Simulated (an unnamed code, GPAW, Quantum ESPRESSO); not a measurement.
**ZrO2: valence-band photoemission**

Wanted: projected DOS of ZrO2, weighted into photoemission and X-ray emission spectra, at several levels of theory.

Main program and level: unnamed code, Quantum ESPRESSO 7.5 and GPAW 26.7.0; DFT, LDA, plane-wave PAW, default files, scalar-relativistic, in the first sound run; inputs show where later runs differ.

The database entry behind the starting cell differs from later determinations by our own check (about 0.5 % short), so it need not match the best structure at ambient conditions.

**1. Set-up**

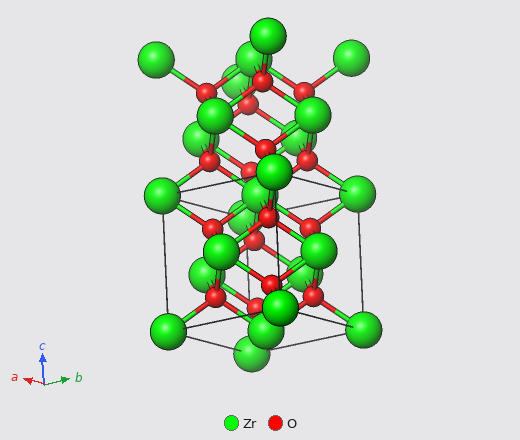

The cell as given, from a free direction (zirconium green, oxygen red). 1×1×2 cells are drawn. This picture shows the conventional cell, with its axes. Some periodic images of atoms are drawn too.

Structure file:

```cif
data_structure
_symmetry_space_group_name_H-M 'Fm-3m'
_symmetry_Int_Tables_number 225
_cell_length_a 5.0700
_cell_length_b 5.0700
_cell_length_c 5.0700
_cell_angle_alpha 90.000
_cell_angle_beta 90.000
_cell_angle_gamma 90.000
_cell_volume 130.32
loop_
_atom_site_label
_atom_site_type_symbol
_atom_site_symmetry_multiplicity
_atom_site_Wyckoff_symbol
_atom_site_fract_x
_atom_site_fract_y
_atom_site_fract_z
_atom_site_occupancy
Zr1 Zr 4 a 0.00000 0.00000 0.00000 1
O1 O 8 c 0.25000 0.25000 0.75000 1
```

**2. Self-consistent run, DOS and bands**

First the ground state, then the DOS by atom and shell, which the cross sections turn into spectra. The DOS is taken on a denser mesh than the density.

File input.yaml:

```yaml
crystal:
  lattice:
    - [0.0, 2.535, 2.535]
    - [2.535, 0.0, 2.535]
    - [2.535, 2.535, 0.0]
  atoms:
    - { symbol: Zr, position: [0.0, 0.0, 0.0] }
    - { symbol: O, position: [0.75, 0.75, 0.75] }
    - { symbol: O, position: [0.25, 0.25, 0.25] }
kpoints:
  mp_grid: { grid: [10, 10, 10] }
  band_path:
    path:
      - [[0.0, 0.0, 0.0], [0.5, 0.0, 0.5], [0.625, 0.25, 0.625]]
      - [[0.375, 0.375, 0.75], [0.0, 0.0, 0.0], [0.5, 0.5, 0.5], [0.5, 0.25, 0.75], [0.5, 0.0, 0.5]]
    npoints: 15
scf:
  occupations: { method: fermi_dirac, width: 0.02 }
  n_extra_bands: 10
hamiltonian:
  xc: lda
  pseudopotentials: { kind: paw }
output:
  forces: true
  stress: true
  dos:
    projected: true
    de: 0.05
    e_range: [-30, 12]
    nscf_kmesh: { grid: [16, 16, 16] }
  fatbands: true
  write_density: true
  write_potential: true
  elf: true
  volumetric_format: npy
```

The run is started by

```sh
$ dft run input.yaml --threads 2 --pin off --max-ram 6144MiB --backend cpu --events-out ev --progress --plain --runs-dir out
```

Numbers of over 12 decimals in the logs are rounded to 6 here.

The log of the run:

```text
scf.n_extra_bands = 10 over 12 filled bands (N_el = 24.0): the run solves 22 bands
Engine: dft, aarch64-unknown-linux-gnu
Pseudopotentials: kind: paw
Pseudopotential: Zr, paw, valence charge 12, recommended cutoff 420 eV (normal), Zr.paw
Pseudopotential: O, paw, valence charge 6, recommended cutoff 420 eV (normal), O.paw
Functional definition: SPW92
  exchange = slater_x
  correlation = pw_c
Crystal: 3 atoms, lattice volume = 32.581 Å³
Basis set: ecut = 420 eV, 609 PW (Γ)
Bands: 22, of which v1, the nominal top of the filled ones, is band 12 counted from 1 (11 counted from 0)
Symmetry: 48 space group operations
Space group: Fm-3m (ITA 225), of the structure as read, at distance tolerance 3.2e-5 Å
k-points: 47 of 1000
Non-local potential: Zr, projectors of the file, l = 0: 3, l = 1: 2, l = 2: 2, l = 3: 2
Non-local potential: O, projectors of the file, l = 0: 2, l = 1: 2, l = 2: 1
PAW form: soft (Blöchl's): semilocal exchange-correlation on the pseudo side does not see the compensation charge
PAW frozen core: Zr, regenerated for the run's functional, and the local potential with it (the file was generated under x = pbe(κ = 0.804, μ = 0.219515), c = pbe(β = 0.066725))
PAW frozen core: O, regenerated for the run's functional, and the local potential with it (the file was generated under x = pbe(κ = 0.804, μ = 0.219515), c = pbe(β = 0.066725))
PAW one-centre angular grid: Zr, 590 points (default); XC on 64 Gauss nodes
PAW one-centre angular grid: O, 110 points (default); XC on 64 Gauss nodes
Initial density: superposition of atomic densities (neutral atoms: chi_scale 0, normalization atom), corrected by the library's trained network
Initial wavefunctions: pseudopotential atomic-orbital guess
Functional: x = slater, c = lda
SCF iter   1: F=—  HF=-5193.552611 eV  |F-HF|=—  |Δ(HF+E_count)|=         —  Δρ=1.68e-2  dr2=8.13e-2  ethr=1.77e-3  ⟨swp⟩=5.9  Hψ=4575  notcnv=0  defer=3
preconditioner: auto → none  [insulator: Δε(μ)=3.053 eV  Ē_g=22.381 eV  σ=0.020 eV  W_gap=1.00  n_scr=14 (ndim 8)  ℏωp=30.5 eV  f_vac=0.023  D(μ)=0.00/eV (n_scr^D=0)  ε∞_Penn≈2.9]
SCF iter   2: F=—  HF=-5193.544078 eV  |F-HF|=—  |Δ(HF+E_count)|=   8.53e-3  Δρ=1.29e-2  dr2=4.25e-2  ethr=3.39e-4  ⟨swp⟩=2.2  Hψ=2004  notcnv=0  defer=168
SCF iter   3: F=—  HF=-5193.532805 eV  |F-HF|=—  |Δ(HF+E_count)|=   1.13e-2  Δρ=2.42e-3  dr2=8.20e-4  ethr=1.77e-4  ⟨swp⟩=2.0  Hψ=1404  notcnv=0  defer=168
SCF iter   4: F=—  HF=-5193.532540 eV  |F-HF|=—  |Δ(HF+E_count)|=   2.64e-4  Δρ=3.82e-4  dr2=1.30e-5  ethr=3.42e-6  ⟨swp⟩=2.4  Hψ=1187  notcnv=0  defer=168
SCF iter   5: F=—  HF=-5193.532539 eV  |F-HF|=—  |Δ(HF+E_count)|=   1.86e-6  Δρ=2.57e-5  dr2=8.50e-8  ethr=5.43e-8  ⟨swp⟩=1.6  Hψ=1073  notcnv=0  defer=168
SCF iter   6: F=-5193.532539 eV  HF=-5193.532539 eV  |F-HF|=3.82e-11  |Δ(HF+E_count)|=   4.56e-9  Δρ=4.13e-6  dr2=1.54e-9  ethr=3.54e-10  ⟨swp⟩=10.1  Hψ=6150  notcnv=0
SCF 1 converged in 6 iterations: F = -5193.532539 eV  dr2 = 1.54e-9
  greatest PAW one-centre occupation: 0.997 electrons in one spin orbital (limit 2), on the Zr atom at site 0 (counted from 0), in its partial waves of l = 0
NSCF: frozen V_eff on 92 k-points
NSCF: frozen V_eff on 145 k-points
SCF converged after 6 iterations
Free energy (F): -5193.532539 eV
Harris-Foulkes:  -5193.532539 eV  (|F-HF|=3.82e-11)
Internal energy: -5193.532539 eV  (E = F + TS)
E sigma→0 (E₀):  -5193.532539 eV
Fermi energy:    13.623415 eV
--- Per-component energies (eV) ---
  E_band       = -63.013427
  E_kinetic    = 685.921365
  E_local      = -1134.098502  (includes V_loc(G=0)·N_el)
  E_nonlocal   = 179.174287
  E_hartree    = 370.924278
  E_xc         = -308.117732
  E_vxc        = -380.502896  (∫ρ·V_xc dr)
  E_paw        = -3142.154339  (= ΣΔE_a)
  E_vpaw       = -155.361360  (= ΣTr[D̂ρ^β])
  E_aug_tail   = 0.005153  (compensation charges beyond the density's cutoff)
  E_ewald      = -1845.751294
  E_core_change = 0.564244  (= ΣΔE_core)
  E_smearing   = -0.000000  (= −TS)
  E_closure    = 0.000000  (closes the sum)
  Σ components = -5193.532539   (vs F -5193.532539, Δ=0.00e0)
--- Forces (eV/Å), atoms counted from 1 ---
  atom   1  Zr    -0.00000000     0.00000000     0.00000000
  atom   2  O     -0.00000000     0.00000000    -0.00000000
  atom   3  O     -0.00000000    -0.00000000     0.00000000
  max |Σ_I F_I| component: 8.10e-18 eV/Å
--- Stress (GPa, compression-positive) ---
       -6.687589      -0.000000       0.000000
        0.000000      -6.687589      -0.000000
        0.000000      -0.000000      -6.687589
  P = ⅓ Tr σ = -6.6876 GPa (-66.876 kbar)
--- Band table (eV; the first three rows and the last of 47) ---
  k-point 0: bands = [... 8 lower, 6.6303, 11.4335, 11.4335, 11.4335, 15.2578, 15.2578, 18.4407, 21.5143, ... 6 higher]
  k-point 1: bands = [... 8 lower, 6.9164, 11.1823, 11.2344, 11.2344, 15.4651, 15.4651, 18.7738, 21.1236, ... 6 higher]
  k-point 2: bands = [... 8 lower, 7.6464, 10.6191, 10.8277, 10.8277, 15.8522, 15.8522, 19.0456, 20.8043, ... 6 higher]
  k-point 46: bands = [... 8 lower, 9.3087, 9.8195, 10.5632, 11.7930, 16.2569, 16.5966, 18.2170, 18.6050, ... 6 higher]
```

Elapsed: 3.8 s, on 2 threads of Arm Neoverse V1, shared host; peak memory 0.33 GiB.

This step gave:

- free energy: -5193.5325 eV
- Fermi energy: 13.62 eV
- symmetry operations: 48
- pressure: -6.688 GPa
- gap on the k-mesh: 3.279 eV
- zero of energy: valence-band maximum
- share of occupied states in no projected shell: 0.0044 of the occupied states in the window
- gap on the path: 3.279 eV
- least direct gap on the path: 3.701 eV
- valence top on path: 0 eV

The electronic bands at the labelled points (eV, zero at the valence-band maximum; v1 is the highest filled band, c1 the lowest empty one):

```
    point     v4     v3     v2     v1    c1    c2    c3
        Γ  -5.35  -0.55  -0.55  -0.55  3.28  3.28  6.46
        X  -3.20  -1.54  -1.54   0.00  3.70  4.72  5.97
        U  -3.13  -2.26  -1.22  -0.34  3.96  4.73  6.28
jump to K  -3.13  -2.26  -1.22  -0.34  3.96  4.73  6.28
        Γ  -5.35  -0.55  -0.55  -0.55  3.28  3.28  6.46
        L  -2.59  -2.52  -1.67  -1.67  3.95  3.95  6.23
        W  -2.42  -2.42  -1.40  -0.21  4.39  4.55  6.41
        X  -3.20  -1.54  -1.54   0.00  3.70  4.72  5.97
```

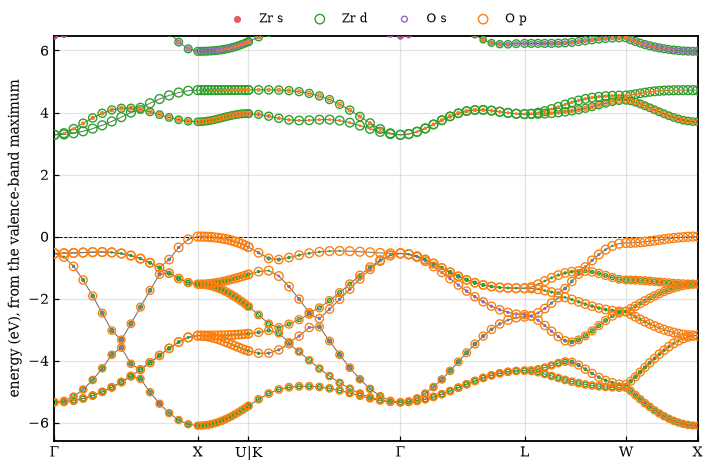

Electronic bands along the path; dots are coloured as in the legend, and their area grows with the weight.

The DOS has structure finer than the step of the table below, so its rows give means over 2.5 eV, whole bins alone (the curve runs from -28.0 to 13.6 eV). Peaks (eV: height): total -26.28: 8.32, -25.78: 15.1, -15.98: 5.99, 4.02: 6.23; O 2p -4.78: 3.03, -4.08: 2.66, -3.38: 2.28, -1.18: 4.67; Zr 4d -4.78: 1.24, 4.02: 5.23, 6.32: 2.91, 7.62: 1.87; Zr 5p* -16.38: 0.153, -15.98: 0.341, 6.32: 0.202, 11.12: 0.398; Zr 5s -26.28: 0.104, -16.88: 0.213, 7.12: 0.226, 9.82: 0.240.

* holds the states left over by the projection beside any projected weight of its own. The DOS by E, zero at the valence-band maximum; means over each step; values in states/eV/cell:

```
E (eV)   total     O 2p    Zr 4d  Zr 5p*    Zr 5s     O 2s  Zr 4p
 -25.0    1.88   0.0431  0.00750       0  0.00669   0.0203   1.80
 -22.5       0        0        0       0        0        0      0
 -20.0       0        0        0       0        0        0      0
 -17.5   0.782  0.00386   0.0930  0.0295   0.0792    0.576      0
 -15.0   0.818  0.00273   0.0698  0.0413  0.00942    0.692      0
 -12.5       0        0        0       0        0        0      0
 -10.0       0        0        0       0        0        0      0
  -7.5       0        0        0       0        0        0      0
  -5.0    1.65     1.17    0.412  0.0244   0.0369  0.00895      0
  -2.5    2.08     1.74    0.230  0.0434   0.0359   0.0315      0
   0.0    1.06    0.974   0.0606  0.0192  0.00425  0.00586      0
   2.5  0.0819  0.00419   0.0767  5.4e-4   3.8e-4   1.8e-4      0
   5.0    1.62    0.176     1.39  0.0197   0.0115   0.0250      0
   7.5    2.18    0.429     1.42   0.131   0.0579    0.149      0
  10.0   0.719    0.112    0.168   0.263    0.160   0.0159      0
```

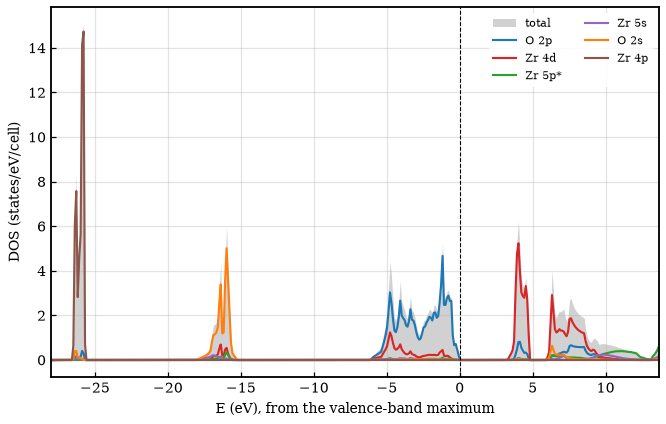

DOS, plotted against E.

Simulated valence spectra by photon energy, shown to 13 eV, since a deeper line would dwarf them at some energies; the 100 % can be that line's tail at the edge; this run's widths, added to any smearing of the DOS itself: Gaussian 0.1 eV, Lorentzian 0.2 eV. The intensity by binding energy, zero at the valence-band maximum; values in % of the maximum within 13 eV:

```
binding energy (eV)  21.2 eV  40.8 eV  100 eV  1486.7 eV  9251.7 eV
                  0     7.95     9.02    9.20       4.42       4.43
                  2     58.3     60.3    60.2       42.6       49.7
                  4     74.8     67.8    64.5       67.4       87.1
                  6     6.73     5.49    5.01       7.28       12.3
                  8    0.571    0.536   0.532      0.960       2.37
                 10    0.250    0.269   0.303      0.894       2.78
                 12        -    0.209   0.307       1.37       4.45
```

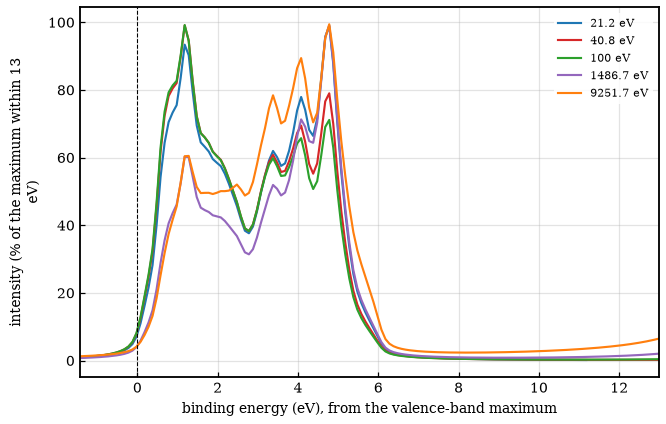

Intensity, plotted against binding energy.

Maxima picked by a test of local sharpness, so broad peaks and shoulders can be missing; peaks within 0.45 eV of a curve's cut are left out. Valence peaks, by row:

```
photon energy (eV)  binding energy (eV)  height (% of the maximum within 13 eV)  main shell  its share (%)
              21.2                4.753                                     100        O 2p           54.9
              21.2                4.103                                   77.96        O 2p          64.32
              21.2                3.403                                   62.14        O 2p          74.13
              21.2                1.203                                   94.53        O 2p          83.06
              40.8                26.25                                   96.43       Zr 4p          94.49
              40.8                25.85                                   172.6       Zr 4p          95.84
              40.8                 16.4                                   23.39        O 2s          71.78
              40.8                   16                                   29.58        O 2s          80.16
              40.8                4.753                                    79.9        O 2p          83.21
              40.8                4.053                                    69.8        O 2p          88.22
              40.8                3.403                                   60.84        O 2p          91.69
              40.8                1.203                                     100        O 2p          95.09
               100                 26.3                                   44.54       Zr 4p           77.6
               100                25.85                                   71.06       Zr 4p          88.48
               100                 16.4                                   65.14        O 2s           97.1
               100                   16                                   91.07        O 2s          98.08
               100                4.753                                   71.95        O 2p          95.51
               100                4.053                                    66.2        O 2p          96.16
               100                3.353                                   59.87        O 2p          96.45
               100                1.203                                     100        O 2p          98.29
              1487                26.25                                    1716       Zr 4p          97.93
              1487                25.85                                    3063       Zr 4p          99.61
              1487                 16.4                                   352.1        O 2s          88.54
              1487                   16                                   475.7        O 2s          92.53
              1487                4.753                                     100       Zr 4d          75.42
              1487                4.103                                   71.66       Zr 4d          64.88
              1487                3.403                                   52.21       Zr 4d          51.36
              1487                1.203                                   61.48        O 2p           48.5
              9252                26.25                                    8933       Zr 4p          98.77
              9252                25.85                                   16048       Zr 4p          99.82
              9252                 16.4                                   949.1        O 2s          90.94
              9252                   16                                    1287        O 2s          94.73
              9252                4.753                                     100       Zr 4d          63.04
              9252                4.053                                   89.81       Zr 4d          42.09
              9252                3.403                                   78.47       Zr 5s          38.72
              9252                2.503                                   52.09        O 2s          28.96
              9252                1.203                                   61.58       Zr 4d          36.22
```

The intensity has structure finer than the step of the table below, so its rows give means over 1 eV, whole bins alone (the curve runs from -28.0 to 1.42 eV). Peaks (eV: height): Zr L-beta2 -16.3: 38.5, -4.6: 99.9; O K -4.8: 69.5, -4.1: 64.2, -1.2: 99.4.

Shapes are the site's partial DOS without matrix elements, which overweights lines from ligand s bands. Table of intensity by emission energy less the core level's binding energy, zero at the valence-band maximum; means over each step; values in % of the unpolarised maximum:

```
emission energy less the core level's binding energy (eV)  Zr L-beta2     O K
                                                      -27        1.96   0.269
                                                      -26        3.11    3.68
                                                      -25        1.73   0.219
                                                      -24        1.13  0.0474
                                                      -23        1.11  0.0319
                                                      -22        1.29  0.0286
                                                      -21        1.69  0.0287
                                                      -20        2.47  0.0307
                                                      -19        4.25  0.0346
                                                      -18        9.58  0.0503
                                                      -17        26.4   0.256
                                                      -16        33.9   0.321
                                                      -15        14.5  0.0718
                                                      -14        6.12  0.0679
                                                      -13        3.86  0.0803
                                                      -12        3.24  0.0991
                                                      -11        3.30   0.127
                                                      -10        3.90   0.169
                                                       -9        5.24   0.240
                                                       -8        8.12   0.376
                                                       -7        15.4   0.729
                                                       -6        38.4    5.39
                                                       -5        85.6    44.3
                                                       -4        89.2    56.9
                                                       -3        62.6    47.0
                                                       -2        51.7    58.9
                                                       -1        39.8    82.2
                                                        0        18.1    14.6
```

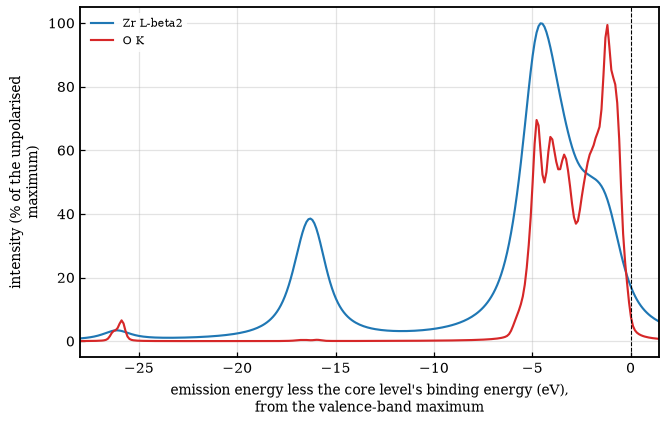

Intensity against emission energy less the core level's binding energy.

Sums over each group's atoms; left-over states aren't shared out by site. Site centres, by row:

```
group  element  shell  occupied states  centre of occupied part (eV)  centre up to the window's top (eV)
  Zr1       Zr     5s           0.4433                        -11.73                               1.121
  Zr1       Zr     4p            5.686                           -26                                 -26
  Zr1       Zr     4d            2.192                        -6.269                               3.281
   O2        O     2s             3.41                        -16.17                              -13.22
   O2        O     2p            9.866                        -2.983                              -1.403
```

Window up to 13.6 eV. Shell moments, by row:

```
element  shell  occupied states an atom  centre of occupied part (eV)  rms width of occupied part (eV)  centre up to the window's top (eV)  rms width up to the window's top (eV)
     Zr     5s                   0.4433                        -11.73                            7.517                               1.121                                  11.55
     Zr     4p                    5.686                           -26                            0.217                                 -26                                  0.217
     Zr    5p*                   0.3942                        -8.766                            6.846                               6.521                                  8.373
     Zr     4d                    2.192                        -6.269                            5.576                               3.281                                  5.975
      O     2s                    1.705                        -16.17                            3.176                              -13.22                                  8.317
      O     2p                    4.933                        -2.983                            3.119                              -1.403                                  4.727
```

The broadened DOS, unweighted empty DOS has structure finer than the step of the table below, so its rows give means over 1 eV, whole bins alone (the curve runs from -0.928 to 13.0 eV). Peaks (eV: height): 4.1: 4.30, 7.7: 2.41.

Broadened DOS, unweighted empty DOS against E, zero at the valence-band maximum; means over each step:

```
E (eV)  broadened DOS, unweighted empty DOS (states/eV/cell)
     2                                                     0
     3                                                 0.105
     4                                                  3.12
     5                                                 0.780
     6                                                 0.979
     7                                                  2.19
     8                                                  2.15
     9                                                  1.05
    10                                                 0.713
    11                                                 0.543
    12                                                 0.315
```

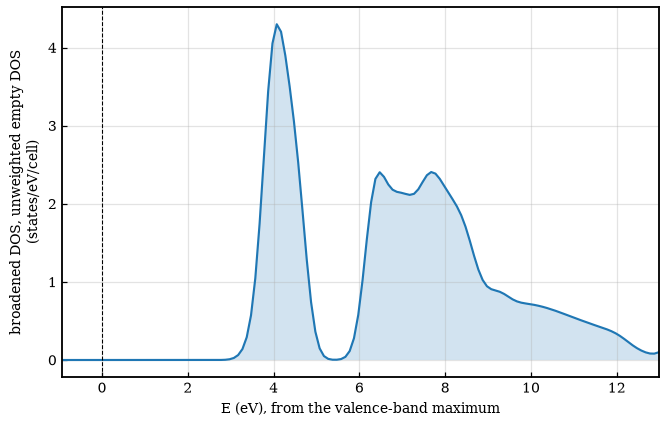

Broadened DOS, unweighted empty DOS, plotted against E.

(Part 1 of 8 ends here.)

[Logs are printed without paths, hosts, clocks, repeated set-up lines and the standing remarks that a program may print on its own settings, such as how far it seeks lower states.]

[Hosts, paths, dates, database ids (printed as entryN), source tags and the programs' standing remarks are cut or masked in the printed files.]

[Maps of the electrostatic potential energy from the unnamed code leave out the sawtooth potential of an applied field or a dipole correction, so their vacuum need not be flat; work functions include it.]

[Peak lists hold at most the 14 tallest peaks of each spectrum; further lines can be left out.]
